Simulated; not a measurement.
## K2TiF6 (P-3m1): V_K-H, q = 0

One charge state (0) of a complex in K2TiF6 (P-3m1), run in a cell of 54 host atoms with 1 K taken out and 1 H put in.

Calculated with an electronic-structure code; plane-wave PAW DFT, PBEsol; relaxation and single points of a defect supercell.

## Step 1: The starting structure

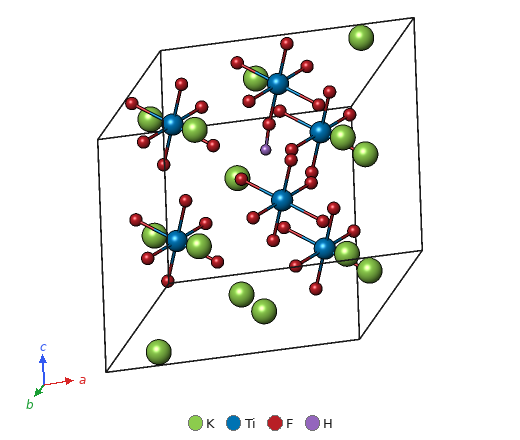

The cell as given, from a free direction (potassium green, titanium blue, fluorine red, hydrogen purple). Some periodic images of atoms are drawn too.

The cell holds 54 atoms: 11 K, 6 Ti, 36 F and 1 H. Cell: a = 9.892 Å, b = 9.892 Å, c = 9.271 Å, α = 90.0°, β = 90.0°, γ = 120.0°. It derives from K2TiF6 (space group P-3m1). Nearest the centre at fractional (0.667, 0.667, 0.650): H54 at 1.78 Å, F41 at 2.81 Å, F44 at 2.81 Å, F37 at 2.81 Å, F49 at 2.88 Å, F47 at 2.88 Å, F51 at 2.88 Å, F50 at 2.88 Å.

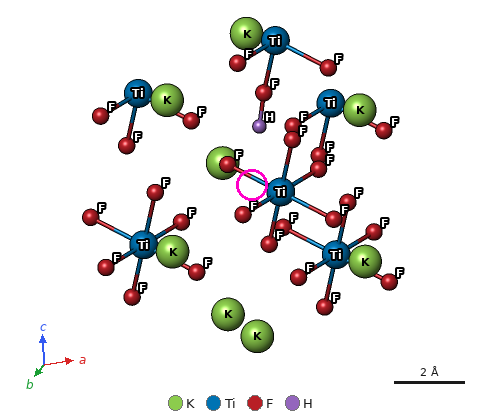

The atoms within 5 Å of the centre. A ring marks the centre wherever it is empty.

Known beforehand: the electronic dielectric constant, (2.35, 2.35, 2.30), and the static one, (9.46, 9.46, 10.69), from a response run on this crystal (DFPT, PBEsol) at that run's own cell.

The cell's shortest repeat is 9.3 Å.

## Step 2: Relaxing the atoms, PBEsol

Random displacements of about 0.05 Å break the site symmetry at the start, so that the relaxation can reach a distorted minimum if there is one. Forces are taken at one point at (¼, ¼, ¼).

q0.relax/input.yaml reads:

```yaml
crystal:
  lattice:
    - [8.56710139, 4.94621829, 0.0]
    - [-8.56710139, 4.94621829, 0.0]
    - [0.0, 0.0, 9.27079575]
  atoms:
    - { symbol: K, position: [0.0, 0.66666667, 0.34990606] }
    - { symbol: K, position: [0.33333333, 0.33333333, 0.34990606] }
    - { symbol: K, position: [0.66666667, 0.0, 0.34990606] }
    - { symbol: K, position: [0.0, 0.33333333, 0.15009394] }
    - { symbol: K, position: [0.33333333, 0.0, 0.15009394] }
    - { symbol: K, position: [0.66666667, 0.66666667, 0.15009394] }
    - { symbol: Ti, position: [0.0, 0.0, 0.0] }
    - { symbol: Ti, position: [0.33333333, 0.66666667, 0.0] }
    - { symbol: Ti, position: [0.66666667, 0.33333333, 0.0] }
    - { symbol: F, position: [0.15707123, 0.0, 0.38727706] }
    - { symbol: F, position: [0.49040457, 0.66666667, 0.38727706] }
    - { symbol: F, position: [0.8237379, 0.33333333, 0.38727706] }
    - { symbol: F, position: [0.0, 0.15707123, 0.38727706] }
    - { symbol: F, position: [0.33333333, 0.8237379, 0.38727706] }
    - { symbol: F, position: [0.66666667, 0.49040457, 0.38727706] }
    - { symbol: F, position: [0.1762621, 0.50959543, 0.38727706] }
    - { symbol: F, position: [0.50959543, 0.1762621, 0.38727706] }
    - { symbol: F, position: [0.84292877, 0.84292877, 0.38727706] }
    - { symbol: F, position: [0.15707123, 0.15707123, 0.11272294] }
    - { symbol: F, position: [0.49040457, 0.8237379, 0.11272294] }
    - { symbol: F, position: [0.8237379, 0.49040457, 0.11272294] }
    - { symbol: F, position: [0.1762621, 0.66666667, 0.11272294] }
    - { symbol: F, position: [0.50959543, 0.33333333, 0.11272294] }
    - { symbol: F, position: [0.84292877, 0.0, 0.11272294] }
    - { symbol: F, position: [0.0, 0.84292877, 0.11272294] }
    - { symbol: F, position: [0.33333333, 0.50959543, 0.11272294] }
    - { symbol: F, position: [0.66666667, 0.1762621, 0.11272294] }
    - { symbol: K, position: [0.0, 0.66666667, 0.84990606] }
    - { symbol: K, position: [0.33333333, 0.33333333, 0.84990606] }
    - { symbol: K, position: [0.66666667, 0.0, 0.84990606] }
    - { symbol: K, position: [0.0, 0.33333333, 0.65009394] }
    - { symbol: K, position: [0.33333333, 0.0, 0.65009394] }
    - { symbol: Ti, position: [0.0, 0.0, 0.5] }
    - { symbol: Ti, position: [0.33333333, 0.66666667, 0.5] }
    - { symbol: Ti, position: [0.66666667, 0.33333333, 0.5] }
    - { symbol: F, position: [0.15707123, 0.0, 0.88727706] }
    - { symbol: F, position: [0.49040457, 0.66666667, 0.88727706] }
    - { symbol: F, position: [0.8237379, 0.33333333, 0.88727706] }
    - { symbol: F, position: [0.0, 0.15707123, 0.88727706] }
    - { symbol: F, position: [0.33333333, 0.8237379, 0.88727706] }
    - { symbol: F, position: [0.66666667, 0.49040457, 0.88727706] }
    - { symbol: F, position: [0.1762621, 0.50959543, 0.88727706] }
    - { symbol: F, position: [0.50959543, 0.1762621, 0.88727706] }
    - { symbol: F, position: [0.84292877, 0.84292877, 0.88727706] }
    - { symbol: F, position: [0.15707123, 0.15707123, 0.61272294] }
    - { symbol: F, position: [0.49040457, 0.8237379, 0.61272294] }
    - { symbol: F, position: [0.8237379, 0.49040457, 0.61272294] }
    - { symbol: F, position: [0.1762621, 0.66666667, 0.61272294] }
    - { symbol: F, position: [0.50959543, 0.33333333, 0.61272294] }
    - { symbol: F, position: [0.84292877, 0.0, 0.61272294] }
    - { symbol: F, position: [0.0, 0.84292877, 0.61272294] }
    - { symbol: F, position: [0.33333333, 0.50959543, 0.61272294] }
    - { symbol: F, position: [0.66666667, 0.1762621, 0.61272294] }
    - { symbol: H, position: [0.666667, 0.555108, 0.801016] }
  host:
    repeats: [1, 1, 2]
    atoms:
      - { symbol: K, position: [0.0, 0.66666667, 0.69981213] }
      - { symbol: K, position: [0.33333333, 0.33333333, 0.69981213] }
      # ... 25 more atoms of the perfect host
basis:
  ecutwfc: 420
  xc_grid: 2
hamiltonian:
  xc: pbesol
kpoints:
  mp_grid: { grid: [1, 1, 1], shift: [0.25, 0.25, 0.25] }
scf:
  occupations: { method: fixed }
  max_iter: 80
output:
  forces: true
  charged_corrections:
    epsilon: [2.35, 2.35, 2.3]
    static_epsilon: [9.46, 9.46, 10.69]
    defect_position: [0.666667, 0.666667, 0.650094]
relax:
  f_tol: 0.02
  max_steps: 80
  random_displacement: { amplitude: 0.05, seed: 3627 }
checkpoint:
  write: "../q0.relax.run"
  compress: false
  write_wavefunctions: true
  write_every: 100000
```

The run is started by

```console
> dft run input.yaml --threads 4 --pin off --max-ram 7536MiB --backend cpu --events-out ev --progress --plain --runs-dir out
```

Numbers of over 12 decimals in the logs are rounded to 6 here.

The log of the run:

```text
[... repeated set-up lines and file paths are left out, and long positions are rounded to six places ...]
Engine: dft, aarch64-unknown-linux-gnu
Pseudopotentials: kind: paw
Pseudopotential: K, paw, valence charge 9, recommended cutoff 420 eV (normal), K.paw
Pseudopotential: Ti, paw, valence charge 12, recommended cutoff 420 eV (normal), Ti.paw
Pseudopotential: F, paw, valence charge 7, recommended cutoff 420 eV (normal), F.paw
Pseudopotential: H, paw, valence charge 1, recommended cutoff 420 eV (normal), H.paw
Functional definition: PBEsol
  exchange = pbesol_x
  correlation = pbesol_c
Crystal: 54 atoms, lattice volume = 785.695 Å³
Basis set: ecut = 420 eV, 15427 PW (Γ), exchange–correlation on 144×144×128 points (8 copies of the dense FFT grid, shifted against one another)
Bands: 266, of which v1, the nominal top of the filled ones, is band 212 counted from 1 (211 counted from 0)
Symmetry: 1 space group operations
k-points: 1
Non-local potential: K, projectors of the file, l = 0: 3, l = 1: 2, l = 2: 2
Non-local potential: Ti, projectors of the file, l = 0: 3, l = 1: 2, l = 2: 3, l = 3: 1
Non-local potential: F, projectors of the file, l = 0: 2, l = 1: 2, l = 2: 1
Non-local potential: H, projectors of the file, l = 0: 2, l = 1: 1
PAW form: soft (Blöchl's): semilocal exchange-correlation on the pseudo side does not see the compensation charge
PAW frozen core: K, regenerated for the run's functional, and the local potential with it (the file was generated under x = pbe(κ = 0.804, μ = 0.219515), c = pbe(β = 0.066725))
PAW frozen core: Ti, regenerated for the run's functional, and the local potential with it (the file was generated under x = pbe(κ = 0.804, μ = 0.219515), c = pbe(β = 0.066725))
PAW frozen core: F, regenerated for the run's functional, and the local potential with it (the file was generated under x = pbe(κ = 0.804, μ = 0.219515), c = pbe(β = 0.066725))
PAW one-centre angular grid: K, 110 points (default); XC on 64 Gauss nodes
PAW one-centre angular grid: Ti, 590 points (default); XC on 64 Gauss nodes
PAW one-centre angular grid: F, 110 points (default); XC on 64 Gauss nodes
PAW one-centre angular grid: H, 110 points (default); XC on 64 Gauss nodes
Initial density: superposition of atomic densities (neutral atoms: chi_scale 0, normalization atom), corrected by the library's trained network
Initial wavefunctions: pseudopotential atomic-orbital guess
Functional: x = pbesol(κ = 0.804, μ = 0.123457), c = pbesol(β = 0.046)
SCF iter   1: F=—  HF=-60422.269135 eV  |F-HF|=—  |Δ(HF+E_count)|=         —  Δρ=1.33e-2  dr2=9.80e-1  ethr=1.77e-3  ⟨swp⟩=4.0  Hψ=858  notcnv=0  defer=45
preconditioner: auto → Resta (q_TF=auto, 2.462 Å⁻¹)  ε∞=3.7  [insulator: Δε(μ)=3.350 eV  Ē_g=15.699 eV  n_scr=198 (ndim 8)  ℏωp=25.7 eV  f_vac=0.100  ε∞_Penn≈3.7]
SCF iter   2: F=—  HF=-60422.061622 eV  |F-HF|=—  |Δ(HF+E_count)|=   2.08e-1  Δρ=5.24e-3  dr2=1.96e-1  ethr=2.31e-4  ⟨swp⟩=2.0  Hψ=461  notcnv=0  defer=52
SCF iter   3: F=—  HF=-60422.023168 eV  |F-HF|=—  |Δ(HF+E_count)|=   3.85e-2  Δρ=1.39e-3  dr2=1.79e-2  ethr=4.62e-5  ⟨swp⟩=3.0  Hψ=330  notcnv=0  defer=52
SCF iter   4: F=—  HF=-60422.020414 eV  |F-HF|=—  |Δ(HF+E_count)|=   2.75e-3  Δρ=5.50e-4  dr2=3.72e-3  ethr=4.22e-6  ⟨swp⟩=2.0  Hψ=399  notcnv=0  defer=52
SCF iter   5: F=—  HF=-60422.020373 eV  |F-HF|=—  |Δ(HF+E_count)|=   4.11e-5  Δρ=5.51e-4  dr2=2.50e-3  ethr=8.77e-7  ⟨swp⟩=2.0  Hψ=435  notcnv=0  defer=50
SCF iter   6: F=—  HF=-60422.019916 eV  |F-HF|=—  |Δ(HF+E_count)|=   4.57e-4  Δρ=1.15e-4  dr2=1.50e-4  ethr=5.89e-7  ⟨swp⟩=2.0  Hψ=435  notcnv=0  defer=49
SCF iter   7: F=—  HF=-60422.019949 eV  |F-HF|=—  |Δ(HF+E_count)|=   3.28e-5  Δρ=1.11e-4  dr2=7.28e-5  ethr=3.55e-8  ⟨swp⟩=2.0  Hψ=398  notcnv=0  defer=49
SCF iter   8: F=-60422.019937 eV  HF=-60422.019936 eV  |F-HF|=9.28e-7  |Δ(HF+E_count)|=   1.23e-5  Δρ=2.21e-5  dr2=3.93e-6  ethr=2.36e-9  ⟨swp⟩=3.0  Hψ=868  notcnv=0
SCF 1 converged in 8 iterations: F = -60422.019937 eV  dr2 = 3.93e-6
  greatest PAW one-centre occupation: 0.999 electrons in one spin orbital (limit 2), on the Ti atom at site 6 (counted from 0), in its partial waves of l = 0
relax step   1: F+E_penalty+E_count = -60422.01993721 eV  Δ(F+E_penalty+E_count) = +0.000e0 eV  max|allowed force component| = 2.872e0 eV/Å  Δτ_max = 0.0000 Å  (8 SCF iters, dr2 threshold 1.00e-5 eV, accepted)
[... the SCF cycles and remarks between the steps are left out from here to the last step ...]
relax step   2: F+E_penalty+E_count = -60423.05247069 eV  Δ(F+E_penalty+E_count) = -1.033e0 eV  max|allowed force component| = 1.832e0 eV/Å  Δτ_max = 0.1950 Å  (7 SCF iters, dr2 threshold 1.00e-4 eV, accepted)
relax step   3: F+E_penalty+E_count = -60423.44667496 eV  Δ(F+E_penalty+E_count) = -3.942e-1 eV  max|allowed force component| = 8.198e-1 eV/Å  Δτ_max = 0.1817 Å  (7 SCF iters, dr2 threshold 1.00e-4 eV, accepted)
relax step   4: F+E_penalty+E_count = -60423.60114247 eV  Δ(F+E_penalty+E_count) = -1.545e-1 eV  max|allowed force component| = 8.131e-1 eV/Å  Δτ_max = 0.2000 Å  (8 SCF iters, dr2 threshold 1.00e-4 eV, accepted)
relax step   5: F+E_penalty+E_count = -60423.67605123 eV  Δ(F+E_penalty+E_count) = -7.491e-2 eV  max|allowed force component| = 2.420e0 eV/Å  Δτ_max = 0.1948 Å  (6 SCF iters, dr2 threshold 1.00e-4 eV, accepted)
relax step   6: F+E_penalty+E_count = -60423.80395491 eV  Δ(F+E_penalty+E_count) = -1.279e-1 eV  max|allowed force component| = 8.461e-1 eV/Å  Δτ_max = 0.1949 Å  (6 SCF iters, dr2 threshold 1.00e-4 eV, accepted)
relax step   7: F+E_penalty+E_count = -60423.91408954 eV  Δ(F+E_penalty+E_count) = -1.101e-1 eV  max|allowed force component| = 5.808e-1 eV/Å  Δτ_max = 0.2000 Å  (6 SCF iters, dr2 threshold 8.75e-5 eV, accepted)
relax step   8: F+E_penalty+E_count = -60424.05498067 eV  Δ(F+E_penalty+E_count) = -1.409e-1 eV  max|allowed force component| = 3.561e-1 eV/Å  Δτ_max = 0.1952 Å  (7 SCF iters, dr2 threshold 4.12e-5 eV, accepted)
relax step   9: F+E_penalty+E_count = -60424.19010941 eV  Δ(F+E_penalty+E_count) = -1.351e-1 eV  max|allowed force component| = 5.399e-1 eV/Å  Δτ_max = 0.1948 Å  (7 SCF iters, dr2 threshold 4.77e-5 eV, accepted)
relax step  10: F+E_penalty+E_count = -60424.19057925 eV  Δ(F+E_penalty+E_count) = -4.698e-4 eV  max|allowed force component| = 4.223e-1 eV/Å  Δτ_max = 0.1183 Å  (7 SCF iters, dr2 threshold 1.00e-4 eV, accepted)
relax step  11: F+E_penalty+E_count = -60424.23614977 eV  Δ(F+E_penalty+E_count) = -4.557e-2 eV  max|allowed force component| = 3.400e-1 eV/Å  Δτ_max = 0.0655 Å  (6 SCF iters, dr2 threshold 1.00e-4 eV, accepted)
relax step  12: F+E_penalty+E_count = -60424.22301720 eV  Δ(F+E_penalty+E_count) = +1.313e-2 eV  max|allowed force component| = 2.118e-1 eV/Å  Δτ_max = 0.1541 Å  (7 SCF iters, dr2 threshold 7.07e-5 eV, rejected (line search))
relax step  13: F+E_penalty+E_count = -60424.25069232 eV  Δ(F+E_penalty+E_count) = -1.454e-2 eV  max|allowed force component| = 8.548e-2 eV/Å  Δτ_max = 0.0478 Å  (11 SCF iters, accepted)
relax step  14: F+E_penalty+E_count = -60424.25310232 eV  Δ(F+E_penalty+E_count) = -2.410e-3 eV  max|allowed force component| = 2.475e-2 eV/Å  Δτ_max = 0.0218 Å  (8 SCF iters, dr2 threshold 4.62e-7 eV, accepted)
SCF iter   1: F=—  HF=-60424.254299 eV  |F-HF|=—  |Δ(HF+E_count)|=         —  Δρ=8.71e-4  dr2=3.06e-3  ethr=1.13e-5  ⟨swp⟩=5.0  Hψ=542  notcnv=0  defer=52
SCF iter   2: F=—  HF=-60424.253533 eV  |F-HF|=—  |Δ(HF+E_count)|=   7.67e-4  Δρ=4.04e-4  dr2=5.86e-4  ethr=7.21e-7  ⟨swp⟩=2.0  Hψ=397  notcnv=0  defer=51
SCF iter   3: F=—  HF=-60424.253450 eV  |F-HF|=—  |Δ(HF+E_count)|=   8.31e-5  Δρ=1.26e-4  dr2=8.26e-5  ethr=1.38e-7  ⟨swp⟩=2.0  Hψ=392  notcnv=0  defer=48
SCF iter   4: F=—  HF=-60424.253478 eV  |F-HF|=—  |Δ(HF+E_count)|=   2.78e-5  Δρ=4.66e-5  dr2=1.24e-5  ethr=1.95e-8  ⟨swp⟩=2.0  Hψ=395  notcnv=0  defer=48
SCF iter   5: F=—  HF=-60424.253478 eV  |F-HF|=—  |Δ(HF+E_count)|=   6.04e-7  Δρ=2.58e-5  dr2=4.79e-6  ethr=2.93e-9  ⟨swp⟩=3.0  Hψ=395  notcnv=0  defer=48
SCF iter   6: F=—  HF=-60424.253478 eV  |F-HF|=—  |Δ(HF+E_count)|=   6.67e-7  Δρ=7.73e-6  dr2=5.20e-7  ethr=1.13e-9  ⟨swp⟩=2.0  Hψ=393  notcnv=0  defer=48
SCF iter   7: F=—  HF=-60424.253478 eV  |F-HF|=—  |Δ(HF+E_count)|=   1.77e-7  Δρ=6.00e-6  dr2=2.28e-7  ethr=2.36e-11  ⟨swp⟩=4.0  Hψ=800  notcnv=0
SCF iter   8: F=-60424.253478 eV  HF=-60424.253478 eV  |F-HF|=7.44e-9  |Δ(HF+E_count)|=   1.62e-8  Δρ=1.41e-6  dr2=1.71e-8  ethr=2.36e-11  ⟨swp⟩=4.0  Hψ=796  notcnv=0
SCF 15 converged in 8 iterations: F = -60424.253478 eV  dr2 = 1.71e-8
relax step  15: F+E_penalty+E_count = -60424.25347768 eV  Δ(F+E_penalty+E_count) = -3.754e-4 eV  max|allowed force component| = 4.759e-3 eV/Å  Δτ_max = 0.0135 Å  (8 SCF iters, accepted)
NSCF: frozen V_eff on 1 k-points
the band table was solved once a step of the walk had ended and its energy, with any forces and stress, was formed, with the checks that follow a solve (1143 applications of the Hamiltonian). They found nothing against the state; [...]
SCF converged after 8 iterations
Free energy (F): -60424.253478 eV
Harris-Foulkes:  -60424.253478 eV  (|F-HF|=7.44e-9)
Internal energy: -60424.253478 eV  (E = F + TS)
E sigma→0 (E₀):  -60424.253478 eV
Fermi energy:    1.418985 eV
--- Per-component energies (eV) ---
  E_band       = -4102.662533
  E_kinetic    = 11856.556823
  E_local      = -37455.384391  (includes V_loc(G=0)·N_el)
  E_nonlocal   = 2818.651418
  E_hartree    = 14279.449891
  E_xc         = -4896.640879
  E_vxc        = -6202.355295  (∫ρ·V_xc dr)
  E_paw        = -21462.887238  (= ΣΔE_a)
  E_vpaw       = -3679.103064  (= ΣTr[D̂ρ^β])
  E_aug_tail   = 0.072164  (compensation charges beyond the density's cutoff)
  E_ewald      = -25567.622243
  E_core_change = 3.550978  (= ΣΔE_core)
  E_smearing   = -0.000000  (= −TS)
  E_closure    = 0.000000  (closes the sum)
  Σ components = -60424.253478   (vs F -60424.253478, Δ=0.00e0)
--- Forces (eV/Å), atoms counted from 1 ---
  atom   1  K     -0.00044338    -0.00121811    -0.00160218
  atom   2  K      0.00064410    -0.00009467    -0.00119680
  [... 34 atoms left out ...]
  atom  37  F     -0.00024433     0.00070924    -0.00068814
  [... 3 atoms left out ...]
  atom  41  F      0.00126270     0.00280751    -0.00281361
  [... 2 atoms left out ...]
  atom  44  F     -0.00069414     0.00023143    -0.00032847
  [... 1 atom left out ...]
  atom  46  F     -0.00039887    -0.00036867     0.00037521
  atom  47  F     -0.00242052    -0.00174534    -0.00292446
  [... 1 atom left out ...]
  atom  49  F     -0.00040409     0.00019753    -0.00042333
  atom  50  F     -0.00014252    -0.00084923    -0.00064137
  atom  51  F     -0.00050369     0.00049820     0.00041427
  atom  52  F      0.00050937    -0.00033753    -0.00020879
  [... 1 atom left out ...]
  atom  54  H      0.00084284     0.00043196     0.00267356
  max |Σ_I F_I| component: 3.61e-5 eV/Å
--- Band table (eV) ---
  k-point 0: bands = ["-53.9488", "-53.9143", "-53.5090", "-53.4871", [... 258 left out ...] "12.7655", "12.7991", "12.8497", "12.8872"]
--- Relaxed structure (15 steps of the walk, 14 accepted, 0 SCFs on fresh bases) ---
  F+E_penalty+E_count = -60424.25347768 eV   max|allowed force component| = 4.759e-3 eV/Å
  atoms:
    - { symbol: K, position: [0.003793, 0.679139, 0.356918] }
    - { symbol: K, position: [0.320961, 0.338863, 0.361080] }
    [... 34 atoms left out ...]
    - { symbol: F, position: [0.488052, 0.662136, 0.904675] }
    [... 3 atoms left out ...]
    - { symbol: F, position: [0.666249, 0.474971, 0.844237] }
    [... 2 atoms left out ...]
    - { symbol: F, position: [0.851073, 0.843468, 0.901934] }
    [... 1 atom left out ...]
    - { symbol: F, position: [0.476716, 0.828189, 0.616596] }
    - { symbol: F, position: [0.786547, 0.486007, 0.630595] }
    [... 1 atom left out ...]
    - { symbol: F, position: [0.487097, 0.305842, 0.594864] }
    - { symbol: F, position: [0.842975, 0.006186, 0.612687] }
    - { symbol: F, position: [0.010470, 0.850488, 0.616105] }
    - { symbol: F, position: [0.318472, 0.505909, 0.615172] }
    [... 1 atom left out ...]
    - { symbol: H, position: [0.719528, 0.478296, 0.736086] }
```

Run time: 2.7 min. Hardware: 4 threads of Arm Neoverse V1, shared host; peak memory 1.5 GiB; 10 min of CPU time.

Relaxation path:

| step | energy less that of the first step (eV) | largest force component (eV/Å) |
| --- | --- | --- |
| 1 | 0.0000 | 2.8724 |
| 2 | -1.0325 | 1.8320 |
| 3 | -1.4267 | 0.8198 |
| 4 | -1.5812 | 0.8131 |
| 5 | -1.6561 | 2.4197 |
| 6 | -1.7840 | 0.8461 |
| 7 | -1.8942 | 0.5808 |
| 8 | -2.0350 | 0.3561 |
| 9 | -2.1702 | 0.5399 |
| 10 | -2.1706 | 0.4223 |
| 11 | -2.2162 | 0.3400 |
| 12 | -2.2031 | 0.2118 |
| 13 | -2.2308 | 0.0855 |
| 14 | -2.2332 | 0.0248 |
| 15 | -2.2335 | 0.0048 |

Relaxation step 12 was tried and not accepted.

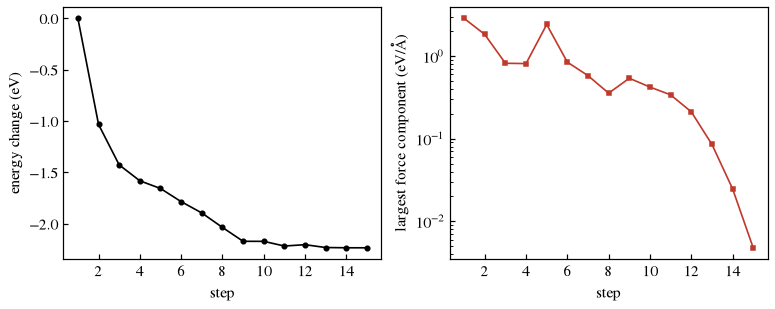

Energy and largest force along the relaxation.

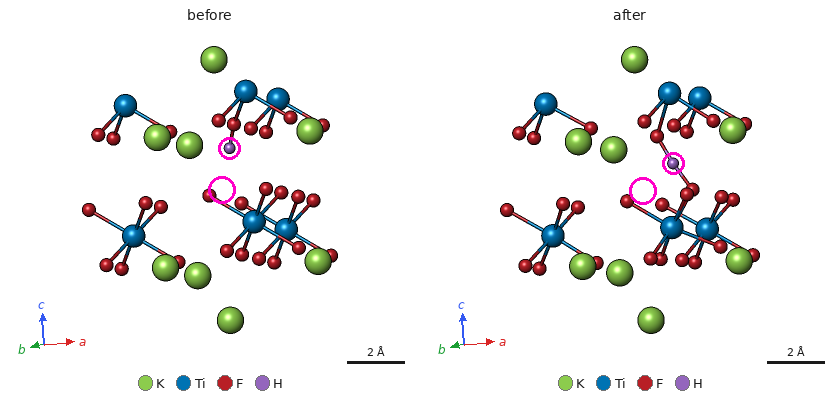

Before and after: the atoms that start within 5 Å of the centre. H54, which moves most, is ringed if it is among them. A ring with no atom in it marks the empty centre.

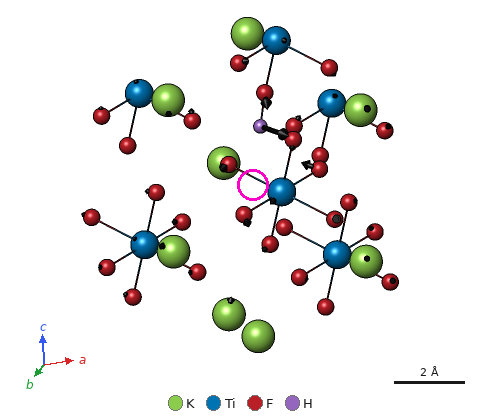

Displacements in the relaxation from the typed sites near the centre, scaled, the mean shift taken out; the longest in the cell stands for 1.27 Å. A ring marks the centre wherever it is empty.

The atoms that moved most (Å, from the sites as typed, ahead of the random displacement, the mean shift of all atoms taken out):

```
atom      dx      dy      dz  length
 H54   1.112  -0.114  -0.602   1.270
 F41   0.130  -0.074  -0.399   0.426
 F47  -0.280  -0.202   0.166   0.383
 K30   0.287  -0.173  -0.146   0.366
 F23  -0.048   0.089  -0.283   0.300
 F49   0.044  -0.243  -0.166   0.297
 F12  -0.148   0.212   0.097   0.276
 F21  -0.145   0.050  -0.212   0.262
```

The largest force component ends at 0.0048 eV/Å, within the tolerance of 0.02 eV/Å. The energy fell by 2.23 eV, counted from the randomly displaced start.

The atoms nearest to the centre after the run:

```csv
atom,distance (Å)
H54,2.314
F47,2.599
F41,2.613
F50,2.930
F37,2.935
F44,2.941
F51,2.965
F52,3.003
F46,3.030
F18,3.044
F11,3.047
```

Neighbours of the added atoms: H54: F41 1.13, F47 1.16, F49 2.45 Å.

Among the atoms that came to bonding distance: F47–H54 1.16 Å (from 2.62).

[end of part 1 of 2]

[Logs are printed without paths, hosts, clocks, repeated set-up lines and the standing remarks that a program may print on its own settings, such as how far it seeks lower states.]

[Hosts, paths, dates, database ids (printed as entryN), source tags and the programs' standing remarks are cut or masked in the printed files.]

[A defect's name tells the site on which it was built; relaxed atoms can leave that site.]

[For some hosts the program warned that the k-mesh of the response run may be too coarse for force constants and the static dielectric constant; such warnings are not shown here.]
